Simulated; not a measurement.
Run report: RbBr, single-point calculation

The run: single-point calculation of RbBr (I4/mmm, 2 atoms in the cell). Method and program: DFT, PBEsol, all-electron LAPW, Dirac equation with spin-orbit coupling; levels at fixed fractional wave vectors of a strained or displaced cell.

The structure derives from an entry of the Crystallography Open Database. It belongs to a series of runs on one base structure; here: film at in-plane strain +0.01. Figures and captions count atoms from 1; the log counts them from 0 in places.

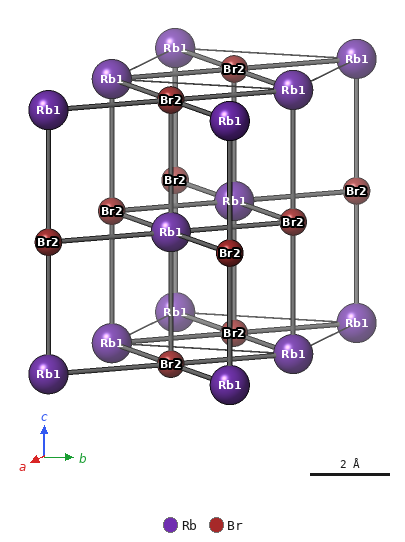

Fig. 1: The structure as given in the input (ball-and-stick view of the cell 2 times as large as that of the calculation, set on its symmetry axes, repeated 2 × 1 × 1, seen slightly off an axis; atoms are numbered from 1 in the order of the input). Near neighbours in the crystal (not all of them lie inside the picture): Rb has 6 Br at 3.41 to 3.46 Å; Br has 6 Rb at 3.41 to 3.46 Å.

## The input
```yaml
crystal:
  lattice:
    - [3.45917300115, 3.45917300115, 0.0]
    - [-3.45917300115, 3.45917300115, 0.0]
    - [0.0, 3.45917300115, 3.41302403212]
  atoms:
    - { symbol: Rb, position: [0.0, 0.0, 0.0] }
    - { symbol: Br, position: [0.5, 0.5, 0.0] }
kpoints:
  mp_grid: { grid: [6, 6, 6] }
scf:
  occupations: { method: fixed }
  convergence: { dr2_threshold: 1.0e-10 }
hamiltonian:
  xc: pbesol
  pseudopotentials: { kind: all_electron, lapw: { basis_error: 0.0005 } }
magnetization:
  noncollinear: true
  spin_orbit: true
output:
  forces: true
  stress: true
  eigenstates:
    kpoints:
      - [0.0, 0.0, 0.0]
      - [-0.5, -0.5, -0.5]
      - [-0.5, 0.5, 0.0]
      - [0.0, 0.0, -0.5]
      - [0.0, -0.5, -0.5]
      - [0.0, 0.5, 0.0]
      - [-0.5, 0.0, 0.0]
      - [-0.5, 0.0, -0.5]
  eigenvalues: true
```

Run on 1 thread of Intel Xeon (Granite Rapids), 64 GiB of memory available, shared host.

Command:
```bash
dft run input.yaml --threads 1 --pin off --max-ram 3072MiB --backend cpu --events-out ev --progress --plain --runs-dir out
```

## Output
```
LAPW: plane waves up to 5.845 Å⁻¹, error target 5.0e-4 eV per atom; Dirac's equation on spinors; Br in spheres of 1.687 Å, 25 of its electrons in bands; Rb in spheres of 1.726 Å, 25 of its electrons in bands (how accurate: hamiltonian.pseudopotentials.lapw.basis_error, Limitations)
Engine: dft, x86_64-unknown-linux-gnu
Pseudopotentials: kind: all_electron
Pseudopotential: Rb, LAPW, valence charge 25, lapw/all_electron/dirac/gaussian/Rb, Dirac's equation, gaussian nucleus
Pseudopotential: Br, LAPW, valence charge 25, lapw/all_electron/dirac/gaussian/Br, Dirac's equation, gaussian nucleus
Functional definition: PBEsol
  exchange = pbesol_x
  correlation = pbesol_c
davidson cushion auto → on  (no smearing: the cushion is to keep the highest requested band from converging to the state above it; pin scf.eigensolver.cushion to override)
non-collinear run that drives no moment, with spin-orbit: no starting moment large enough to seed its density (crystal.atoms[].spin), no starting occupations that ask for one, no magnetisation constraint and no magnetic field, so the semilocal B_xc is pinned to zero
Crystal: 2 atoms, lattice volume = 81.680 Å³
Basis set: ecut = 130.16661355157888 eV, 283 PW (Γ), exchange–correlation at level 2
Bands: 60, of which v1, the nominal top of the filled ones, is band 50 counted from 1 (49 counted from 0)
Symmetry: 16 space group operations + 16 with time reversal
Magnetic group: BNS 139.532 (UNI 1192), of the structure as read, at distance tolerance 4.3e-5 Å
k-points: 30 of 216
Non-local potential: Rb, projectors of the file, none
Non-local potential: Br, projectors of the file, none
Initial density: superposition of atomic densities (chi_scale 0.1, normalization cell, long waves kept (reshape's long-wave potential 0.00 eV rms))
Initial wavefunctions: plane waves of lowest kinetic energy (no species holds an atomic orbital)
Functional: x = pbesol(κ = 0.804, μ = 0.12345679012345678), c = pbesol(β = 0.046)
iter 1 solved again at ethr=7.87e-4 eV; its pass at ethr=1.00e-1 eV (dr2=3.94e-1 eV) is discarded
SCF iter   1: F=—  HF=-151966.278223 eV  |F-HF|=—  |Δ(HF+E_count)|=         —  Δρ=1.30e-2  dr2=3.94e-1  dr2_m=0.00e0 (ungated)  ethr=7.87e-4  |M|=0.00e0 ∫|m|=0.00e0 μB  β_m=0.30  ⟨swp⟩=2.2  Hψ=10458  notcnv=0
preconditioner: auto → none  [insulator: Δε(μ)=4.554 eV  Ē_g=13.677 eV  n_scr=14 (ndim 8)  ℏωp=15.4 eV  f_vac=0.318  ε∞_Penn≈2.3]
SCF iter   2: F=—  HF=-151966.092063 eV  |F-HF|=—  |Δ(HF+E_count)|=   1.86e-1  Δρ=6.91e-3  dr2=1.11e-1  dr2_m=0.00e0 (ungated)  ethr=7.87e-4  |M|=0.00e0 ∫|m|=0.00e0 μB  β_m=0.41  ⟨swp⟩=2.1  Hψ=5608  notcnv=0
iter 3 solved again at ethr=1.72e-5 eV; its pass at ethr=2.22e-4 eV (dr2=8.58e-3 eV) is discarded
SCF iter   3: F=—  HF=-151966.077010 eV  |F-HF|=—  |Δ(HF+E_count)|=   1.51e-2  Δρ=1.99e-3  dr2=8.58e-3  dr2_m=0.00e0 (ungated)  ethr=1.72e-5  |M|=0.00e0 ∫|m|=0.00e0 μB  β_m=0.55  ⟨swp⟩=2.0  Hψ=9912  notcnv=0
SCF iter   4: F=—  HF=-151966.083971 eV  |F-HF|=—  |Δ(HF+E_count)|=   6.96e-3  Δρ=3.98e-4  dr2=3.18e-4  dr2_m=0.00e0 (ungated)  ethr=1.72e-5  |M|=0.00e0 ∫|m|=0.00e0 μB  β_m=0.58  ⟨swp⟩=3.7  Hψ=6232  notcnv=0
SCF iter   5: F=—  HF=-151966.084566 eV  |F-HF|=—  |Δ(HF+E_count)|=   5.95e-4  Δρ=6.29e-5  dr2=6.89e-6  dr2_m=0.00e0 (ungated)  ethr=6.36e-7  |M|=0.00e0 ∫|m|=0.00e0 μB  β_m=0.77  ⟨swp⟩=4.0  Hψ=6466  notcnv=0
SCF iter   6: F=—  HF=-151966.084593 eV  |F-HF|=—  |Δ(HF+E_count)|=   2.76e-5  Δρ=6.57e-6  dr2=7.85e-8  dr2_m=0.00e0 (ungated)  ethr=1.38e-8  |M|=0.00e0 ∫|m|=0.00e0 μB  β_m=0.66  ⟨swp⟩=4.0  Hψ=6750  notcnv=0
SCF iter   7: F=—  HF=-151966.084593 eV  |F-HF|=—  |Δ(HF+E_count)|=   3.42e-7  Δρ=2.54e-6  dr2=1.27e-8  dr2_m=0.00e0 (ungated)  ethr=1.57e-10  |M|=0.00e0 ∫|m|=0.00e0 μB  β_m=0.74  ⟨swp⟩=3.7  Hψ=6324  notcnv=0
SCF iter   8: F=—  HF=-151966.084593 eV  |F-HF|=—  |Δ(HF+E_count)|=   9.49e-9  Δρ=4.69e-7  dr2=3.65e-10  dr2_m=0.00e0 (ungated)  ethr=2.53e-11  |M|=0.00e0 ∫|m|=0.00e0 μB  β_m=0.82  ⟨swp⟩=3.7  Hψ=6307  notcnv=0
SCF iter   9: F=-151966.084593 eV  HF=-151966.084593 eV  |F-HF|=5.82e-11  |Δ(HF+E_count)|=   1.48e-9  Δρ=8.48e-8  dr2=1.27e-11  dr2_m=0.00e0 (ungated)  ethr=1.07e-11 (applied; sched 1.00e-12)  |M|=0.00e0 ∫|m|=0.00e0 μB  ⟨swp⟩=3.7  Hψ=6247  notcnv=0
SCF 1 converged in 9 iterations: F = -151966.084593 eV  dr2 = 1.27e-11
NSCF: frozen V_eff on 8 k-points
SCF converged after 9 iterations
Magnetization: |M| = 0.0000 μB,  M = (+0.0000, +0.0000, +0.0000) μB
Absolute magnetization: 0.0000 μB (∫|m|)
  site 0: m = (+0.0000, +0.0000, +0.0000) μB, |m| = 0.0000 μB  (R = 1.73 Å)
  site 1: m = (+0.0000, +0.0000, +0.0000) μB, |m| = 0.0000 μB  (R = 1.69 Å)
Free energy (F): -151966.084593 eV
Harris-Foulkes:  -151966.084593 eV  (|F-HF|=5.82e-11)
Internal energy: -151966.084593 eV  (E = F + TS)
E sigma→0 (E₀):  -151966.084593 eV
Fermi energy:    2.635649 eV
--- Per-component energies (eV) ---
  E_band       = -4296.050629
  E_kinetic    = 156059.303659
  E_xc         = -5159.187021
  E_electrostatic = -302866.201231  (all electrons and nuclei)
  E_smearing   = -0.000000  (= −TS)
  E_closure    = 0.000000  (closes the sum)
  E_atoms      = -151959.762303  (free atoms, spherical and without spin; not in F)
  Σ components = -151966.084593   (vs F -151966.084593, Δ=0.00e0)
  Basis errors (estimates in eV, not in F): energy 2.4e-4 per atom: plane waves 2.2e-4 (1.1e-4 summed), levels above the bands 0.0e0, relativity 2.7e-8, radial functions 1.9e-5, core shells 6.0e-8; eigenvalues (radial functions only) 5.5e-6; not estimated: angular momenta, meshes, grids; target (lapw.basis_error) 5.0e-4; muffin-tin radii Br 1.687 Å, Rb 1.726 Å
--- Forces (eV/Å), atoms counted from 1 ---
  atom   1  Rb    -0.00000000     0.00000000     0.00000000
  atom   2  Br     0.00000000    -0.00000000     0.00000000
  max |Σ_I F_I| component: 1.62e-27 eV/Å
--- Stress (GPa, compression-positive) ---
       -0.363316      -0.000000       0.000000
       -0.000000      -0.363316       0.000000
        0.000000       0.000000      -0.001219
  P = ⅓ Tr σ = -0.2426 GPa (-2.426 kbar)
--- Band table (eV; the first three rows and the last of 30) ---
  k-point 0: bands = ["-226.4589", "-226.4589", "-220.7128", "-220.7128", "-211.5848", "-211.5848", "-211.5840", "-211.5840", "-166.7418", "-166.7418", "-159.9086", "-159.9086", "-159.9079", "-159.9079", "-94.8311", "-94.8311", "-94.8303", "-94.8303", "-93.2812", "-93.2812", "-93.2807", "-93.2807", "-93.2800", "-93.2800", "-56.2697", "-56.2697", "-56.2691", "-56.2691", "-55.1851", "-55.1851", "-55.1845", "-55.1845", "-55.1842", "-55.1842", "-21.9093", "-21.9093", "-9.7104", "-9.7104", "-6.5963", "-6.5963", "-5.7153", "-5.7153", "-5.7129", "-5.7129", "2.1296", "2.1296", "2.6248", "2.6248", "2.6356", "2.6356", "6.6496", "6.6496", "9.6423", "9.6423", "9.6512", "9.6512", "9.7307", "9.7307", "10.5207", "10.5207"]
  k-point 1: bands = ["-226.4589", "-226.4589", "-220.7128", "-220.7128", "-211.5848", "-211.5848", "-211.5840", "-211.5840", "-166.7418", "-166.7418", "-159.9086", "-159.9086", "-159.9079", "-159.9079", "-94.8311", "-94.8311", "-94.8303", "-94.8303", "-93.2812", "-93.2812", "-93.2807", "-93.2807", "-93.2800", "-93.2800", "-56.2697", "-56.2697", "-56.2691", "-56.2691", "-55.1851", "-55.1851", "-55.1845", "-55.1845", "-55.1842", "-55.1842", "-21.9062", "-21.9062", "-9.7199", "-9.7199", "-6.5963", "-6.5963", "-5.7323", "-5.7323", "-5.7023", "-5.7023", "1.8986", "1.8986", "2.3709", "2.3709", "2.5652", "2.5652", "7.3872", "7.3872", "9.0808", "9.0808", "10.3307", "10.3307", "10.3564", "10.3564", "10.7419", "10.7419"]
  k-point 2: bands = ["-226.4589", "-226.4589", "-220.7128", "-220.7128", "-211.5848", "-211.5848", "-211.5840", "-211.5840", "-166.7418", "-166.7418", "-159.9086", "-159.9086", "-159.9079", "-159.9079", "-94.8311", "-94.8311", "-94.8303", "-94.8303", "-93.2812", "-93.2812", "-93.2807", "-93.2807", "-93.2800", "-93.2800", "-56.2697", "-56.2697", "-56.2691", "-56.2691", "-55.1851", "-55.1851", "-55.1845", "-55.1845", "-55.1842", "-55.1842", "-21.9003", "-21.9003", "-9.6942", "-9.6942", "-6.6416", "-6.6416", "-5.7821", "-5.7821", "-5.7716", "-5.7716", "1.7526", "1.7526", "2.2415", "2.2415", "2.4831", "2.4831", "8.2778", "8.2778", "8.6323", "8.6323", "11.2768", "11.2768", "12.0440", "12.0440", "12.0852", "12.0852"]
  k-point 29: bands = ["-226.4589", "-226.4589", "-220.7128", "-220.7128", "-211.5848", "-211.5848", "-211.5840", "-211.5840", "-166.7418", "-166.7418", "-159.9086", "-159.9086", "-159.9079", "-159.9079", "-94.8311", "-94.8311", "-94.8303", "-94.8303", "-93.2812", "-93.2812", "-93.2807", "-93.2807", "-93.2800", "-93.2800", "-56.2697", "-56.2697", "-56.2691", "-56.2691", "-55.1851", "-55.1851", "-55.1845", "-55.1845", "-55.1842", "-55.1842", "-21.8979", "-21.8979", "-9.6813", "-9.6813", "-6.6657", "-6.6657", "-5.8477", "-5.8477", "-5.7540", "-5.7540", "1.8042", "1.8042", "2.1686", "2.1686", "2.2960", "2.2960", "8.6969", "8.6969", "10.1545", "10.1545", "10.3404", "10.3404", "11.2541", "11.2541", "12.4115", "12.4115"]
```

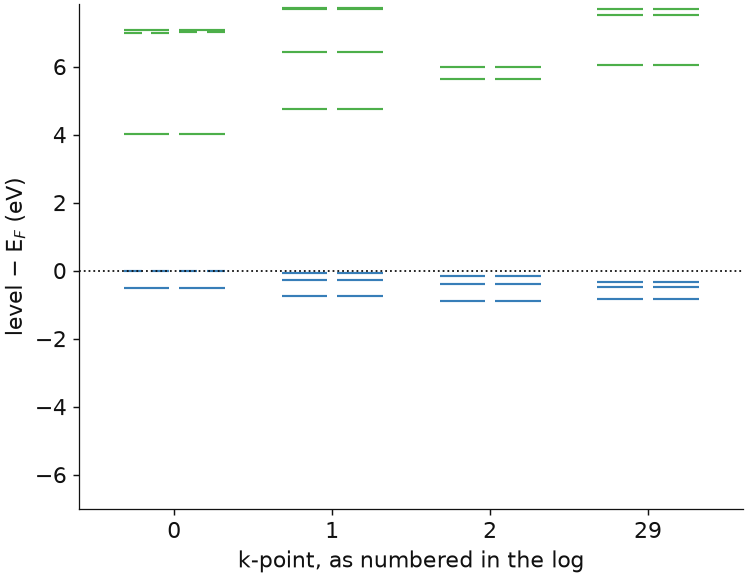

Fig. 2: Kohn–Sham levels near the Fermi level (dotted) at the few k-points that the log prints; levels within 0.02 eV of each other stand side by side. Among these points the highest filled and lowest empty levels are 4.01 eV apart, which is the gap on the mesh.

## Results in brief

```csv
quantity,value
outcome,converged
space group (tolerance 0.01 Å),I4/mmm (139)
electrons in bands (core shells apart),50
free energy,−151966.0846 eV
Fermi energy,2.636 eV
gap on the k-point mesh,4.01 eV
net moment of the cell,0.00 μB
integrated absolute moment,0.00 μB
pressure,−0.24 GPa
largest force (length of the vector),under 0.001 eV/Å
wall time,35 s
peak memory,0.47 GiB
```
